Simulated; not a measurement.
WC: single-point calculation

- system: WC (P3m1, 6 atoms in the cell)
- method: DFT, r2SCAN, plane waves, PAW, no spin polarisation

The structure derives from an entry of the Crystallography Open Database. Figures and captions count atoms from 1; the log counts them from 0 in places.

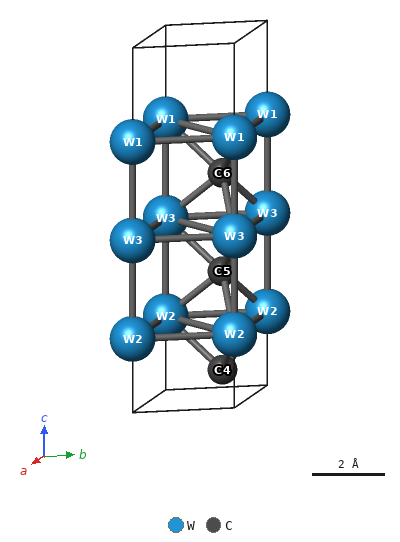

The structure (ball-and-stick view of the cell of the calculation, set on other vectors, seen slightly off an axis; atoms are numbered from 1 in the order of the input). Near neighbours in the crystal (not all of them lie inside the picture): W has 3 C at 2.20 Å and 7 W at 2.84 to 2.91 Å; W has 6 C at 2.20 Å and 7 W at 2.84 to 2.91 Å; W has 6 C at 2.20 Å and 8 W at 2.84 to 2.91 Å; C has 3 W at 2.20 Å; C has 6 W at 2.20 Å.

The input:
```yaml
crystal:
  lattice:
    - [-2.9120947899, 0.0, 0.0]
    - [-1.4560473949, -2.5219480663, 0.0]
    - [0.0, 0.0, 10.5085998562]
  atoms:
    - { symbol: W, position: [0.0, 0.0, 0.7421928863] }
    - { symbol: W, position: [0.0, 0.0, 0.2024064274] }
    - { symbol: W, position: [0.0, 0.0, 0.4722996569] }
    - { symbol: C, position: [0.6666666667, 0.6666666667, 0.0674598127] }
    - { symbol: C, position: [0.6666666667, 0.6666666667, 0.3373530421] }
    - { symbol: C, position: [0.6666666667, 0.6666666667, 0.6072462716] }
basis:
  ecutwfc: 500
  xc_grid: 3
  precision: f64
kpoints:
  mp_grid: { grid: [23, 23, 7] }
hamiltonian:
  xc: r2scan
scf:
  occupations: { method: gaussian, width: 0.15 }
  eigensolver: { kind: davidson }
output:
  forces: true
  eigenvalues: true
  stress: true
```

Run as:
```bash
dft run input.yaml --threads 2 --pin off --max-ram 5120MiB --backend cpu --events-out ev --progress --plain --runs-dir out
```

Log:
```
Engine: dft, x86_64-unknown-linux-gnu
Pseudopotentials: kind: paw
Pseudopotential: W, paw, valence charge 14, recommended cutoff 500 eV (meta_gga), W.paw
Pseudopotential: C, paw, valence charge 4, recommended cutoff 500 eV (meta_gga), C.paw
Functional definition: r2SCAN
  parameter k0 = 0.174
  parameter k1 = 0.065
  parameter a1 = 4.9479
  exchange = r2scan_x(k0 = k0, k1 = k1, a1 = a1)
  correlation = r2scan_c
Crystal: 6 atoms, lattice volume = 77.177 Å³
Basis set: ecut = 500 eV, 1959 PW (Γ), exchange–correlation on 72×72×240 points (27 copies of the dense FFT grid, shifted against one another)
Bands: 33, of which v1, the nominal top of the filled ones, is band 27 counted from 1 (26 counted from 0)
Symmetry: 6 space group operations
Space group: P3m1 (ITA 156), of the structure as read, at distance tolerance 4.3e-5 Å
k-points: 356 of 3703 (time reversal used)
Non-local potential: W, projectors of the file, l = 0: 3, l = 1: 2, l = 2: 2, l = 3: 1
Non-local potential: C, projectors of the file, l = 0: 2, l = 1: 2, l = 2: 1
PAW form: soft (Blöchl's): semilocal exchange-correlation on the pseudo side does not see the compensation charge
PAW frozen core: W, regenerated for the run's functional (the file was generated under x = pbe(κ = 0.804, μ = 0.2195149727645171), c = pbe(β = 0.06672455060314922))
PAW frozen core: C, regenerated for the run's functional (the file was generated under x = pbe(κ = 0.804, μ = 0.2195149727645171), c = pbe(β = 0.06672455060314922))
PAW one-centre angular grid: W, 590 points (default); XC on 160 Gauss nodes
PAW one-centre angular grid: C, 302 points (default); XC on 239 of its mesh's 2573 points in the sphere
Initial density: superposition of atomic densities (neutral atoms: chi_scale 0, normalization atom), corrected by the library's trained network
Initial wavefunctions: pseudopotential atomic-orbital guess
Functional: x = r2scan, c = r2scan; τ floored in thin density (d = 2e-4 eV/Å³)
SCF iter   1: F=—  HF=-31942.531855 eV  |F-HF|=—  |Δ(HF+E_count)|=         —  Δρ=1.63e-2  dr2=3.26e-1  dr2_τ=4.14e-1  ethr=1.77e-3  ⟨swp⟩=5.1  Hψ=47604  notcnv=0
preconditioner: auto → LDOS  [metal: Δε(μ)=0.007 eV  Ē_g=7.515 eV  σ=0.150 eV  W_gap=0.03  n_scr=26 (ndim 8)  ℏωp=23.2 eV  f_vac=0.026  D(μ)=2.28/eV (n_scr^D=6)  β→1.0]
SCF iter   2: F=—  HF=-31942.701160 eV  |F-HF|=—  |Δ(HF+E_count)|=   1.69e-1  Δρ=9.26e-3  dr2=1.19e-1  dr2_τ=1.24e-2  ethr=6.04e-4  ⟨swp⟩=4.5  Hψ=31596  notcnv=0  defer=92
iter 3 solved again at ethr=7.28e-6 eV; its pass at ethr=2.20e-4 eV (dr2=3.93e-3 eV) is discarded
SCF iter   3: F=—  HF=-31942.679790 eV  |F-HF|=—  |Δ(HF+E_count)|=   2.14e-2  Δρ=2.12e-3  dr2=4.28e-3  dr2_τ=9.53e-4  ethr=7.28e-6  ⟨swp⟩=3.1  Hψ=50984  notcnv=0
SCF iter   4: F=—  HF=-31942.680029 eV  |F-HF|=—  |Δ(HF+E_count)|=   2.38e-4  Δρ=6.12e-4  dr2=3.66e-4  dr2_τ=5.99e-5  ethr=7.28e-6  ⟨swp⟩=3.3  Hψ=27766  notcnv=0
SCF iter   5: F=—  HF=-31942.680160 eV  |F-HF|=—  |Δ(HF+E_count)|=   1.32e-4  Δρ=1.77e-4  dr2=5.09e-5  dr2_τ=4.94e-6  ethr=6.78e-7  ⟨swp⟩=3.3  Hψ=26743  notcnv=0
SCF iter   6: F=—  HF=-31942.680166 eV  |F-HF|=—  |Δ(HF+E_count)|=   6.32e-6  Δρ=6.51e-5  dr2=6.00e-6  dr2_τ=5.13e-7  ethr=9.42e-8  ⟨swp⟩=3.4  Hψ=26475  notcnv=0
SCF iter   7: F=—  HF=-31942.680169 eV  |F-HF|=—  |Δ(HF+E_count)|=   2.39e-6  Δρ=2.39e-5  dr2=3.44e-7  dr2_τ=3.99e-8  ethr=1.11e-8  ⟨swp⟩=3.0  Hψ=26170  notcnv=0
SCF iter   8: F=-31942.680169 eV  HF=-31942.680169 eV  |F-HF|=1.27e-8  |Δ(HF+E_count)|=   4.68e-7  Δρ=6.59e-6  dr2=4.09e-8  dr2_τ=2.67e-9  ethr=6.38e-10  ⟨swp⟩=3.4  Hψ=27490  notcnv=0
SCF 1 converged in 8 iterations: F = -31942.680169 eV  dr2 = 4.09e-8
  Residual-converged pass: ⟨swp⟩=4.0  Hψ=30646  notcnv=0  max |occ|·‖R‖ = 6.5e-6 eV (tolerance 6.7e-6 eV)  dr2=4.44e-8  dr2_τ=2.78e-9  dr2_onsite=1.84e-10  max |Δocc| = 2.4e-8
  greatest PAW one-centre occupation: 0.999 electrons in one spin orbital (limit 2), on the W atom at site 0 (counted from 0), in its partial waves of l = 0
SCF converged after 8 iterations
Free energy (F): -31942.680169 eV
Harris-Foulkes:  -31942.680169 eV  (|F-HF|=1.27e-8)
Internal energy: -31942.652520 eV  (E = F + TS)
E sigma→0 (E₀):  -31942.666345 eV
Entropy (-TS):   -0.027649 eV (-4.608 meV/atom)
Fermi energy:    15.547858 eV
--- Per-component energies (eV) ---
  E_band       = -474.348306
  E_kinetic    = 1608.943209
  E_local      = -4571.111855  (includes V_loc(G=0)·N_el)
  E_nonlocal   = 80.510589
  E_hartree    = 1871.811548
  E_xc         = -885.657583
  E_vxc        = -970.144730  (∫ρ·V_xc dr)
  E_paw        = -26079.292169  (= ΣΔE_a)
  E_vpaw       = -416.288734  (= ΣTr[D̂ρ^β])
  E_aug_tail   = -0.000136  (compensation charges beyond the density's cutoff)
  E_vtau       = 50.115286  (kinetic-family band-sum trace: ∫τ·v_τ [+ j·A + Jᵃ·Aᵃ] dr)
  E_ewald      = -3966.017956
  E_core_change = -1.838168  (= ΣΔE_core)
  E_smearing   = -0.027649  (= −TS)
  E_closure    = 0.000000  (closes the sum)
  Σ components = -31942.680169   (vs F -31942.680169, Δ=0.00e0)
--- Forces (eV/Å), atoms counted from 1 ---
  atom   1  W      0.00000000     0.00000000    -0.31567674
  atom   2  W      0.00000000     0.00000000    -5.74709610
  atom   3  W      0.00000000     0.00000000    -0.16089008
  atom   4  C     -0.00000000     0.00000000     4.20976981
  atom   5  C      0.00000000     0.00000000     1.05423682
  atom   6  C      0.00000000     0.00000000     0.95963699
  max |Σ_I F_I| component: 1.93e-5 eV/Å
--- Stress (GPa, compression-positive) ---
       -5.954986       0.000000       0.000000
        0.000000      -5.954986       0.000000
        0.000000       0.000000     -20.219178
  P = ⅓ Tr σ = -10.7097 GPa (-107.097 kbar)
--- Band table (eV; the first three rows and the last of 356) ---
  k-point 0: bands = ["-60.4678", "-60.3992", "-60.0061", "-24.4489", "-24.0807", "-23.6464", "-23.6464", "-23.6343", "-23.5567", "-23.5567", "-23.2635", "-23.2635", "0.7980", "2.3824", "4.4572", "7.7004", "9.6862", "11.1185", "12.2572", "12.2572", "12.9805", "12.9805", "14.3221", "14.3221", "14.5582", "15.3622", "15.3622", "16.1260", "16.6246", "16.6246", "17.2230", "18.3475", "18.3475"]
  k-point 1: bands = ["-60.4678", "-60.3992", "-60.0061", "-24.4489", "-24.0807", "-23.6464", "-23.6464", "-23.6343", "-23.5567", "-23.5567", "-23.2635", "-23.2635", "0.8000", "2.3741", "4.4729", "7.6629", "9.7409", "11.1003", "12.2573", "12.2573", "12.9802", "12.9802", "14.3225", "14.3225", "14.5000", "15.3607", "15.3607", "16.1922", "16.6292", "16.6292", "17.2471", "18.3420", "18.3420"]
  k-point 2: bands = ["-60.4678", "-60.3992", "-60.0061", "-24.4489", "-24.0806", "-23.6464", "-23.6464", "-23.6344", "-23.5567", "-23.5567", "-23.2635", "-23.2635", "0.8048", "2.3557", "4.5083", "7.5826", "9.8651", "11.0538", "12.2576", "12.2576", "12.9795", "12.9795", "14.3233", "14.3233", "14.3824", "15.3573", "15.3573", "16.3235", "16.6396", "16.6396", "17.3167", "18.3295", "18.3295"]
  k-point 355: bands = ["-60.4006", "-60.3295", "-59.9359", "-24.2747", "-24.2713", "-24.1797", "-24.1351", "-24.0594", "-23.9301", "-23.8874", "-23.7941", "-23.4798", "3.8729", "4.2202", "6.0469", "8.5517", "9.3941", "9.9128", "10.2011", "11.1318", "11.5920", "12.1196", "14.0741", "14.3034", "14.3486", "14.7793", "15.0813", "15.4194", "17.5545", "17.9030", "18.6215", "19.6416", "19.8913"]
```

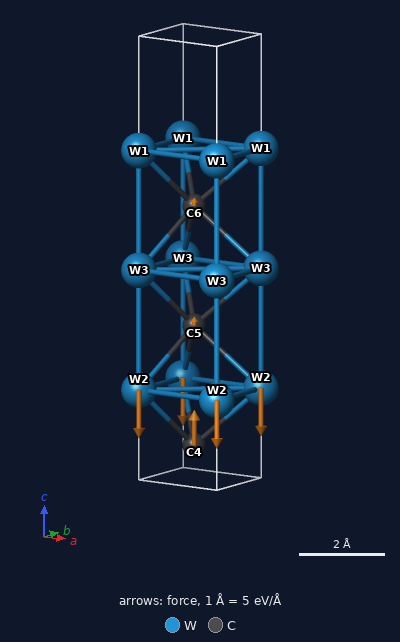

Forces on the atoms as orange arrows (ball-and-stick view of the cell of the calculation, set on other vectors, seen slightly off an axis; atoms are numbered from 1 in the order of the input); the smallest are left out. The largest act on W2 (5.75 eV/Å); C4 (4.21 eV/Å). The geometry is not a stationary point of this energy.

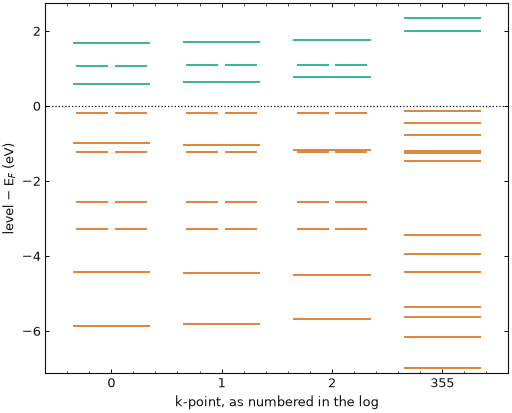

Kohn–Sham levels near the Fermi level (dotted) at the few k-points that the log prints; levels within 0.02 eV of each other stand side by side. The system is metallic on the full mesh.

Results in brief:

```tsv
quantity	value
outcome	converged
space group (tolerance 0.01 Å)	P3m1 (156)
electrons treated	54
free energy	−31942.6802 eV
Fermi energy	15.548 eV
gap on the k-point mesh	none (metallic)
pressure	−10.71 GPa
largest force (length of the vector)	5.747 eV/Å
hardware	2 threads of AMD EPYC (Zen 5), 32 GiB of memory available, shared host
wall time	46 s (CPU time 92 s)
peak memory	0.88 GiB
```

Settings chosen away from the usual ones: basis.xc_grid set to 3; scf.eigensolver.kind set to davidson; basis.precision set to f64. Spin–orbit coupling is left out, which matters for W.
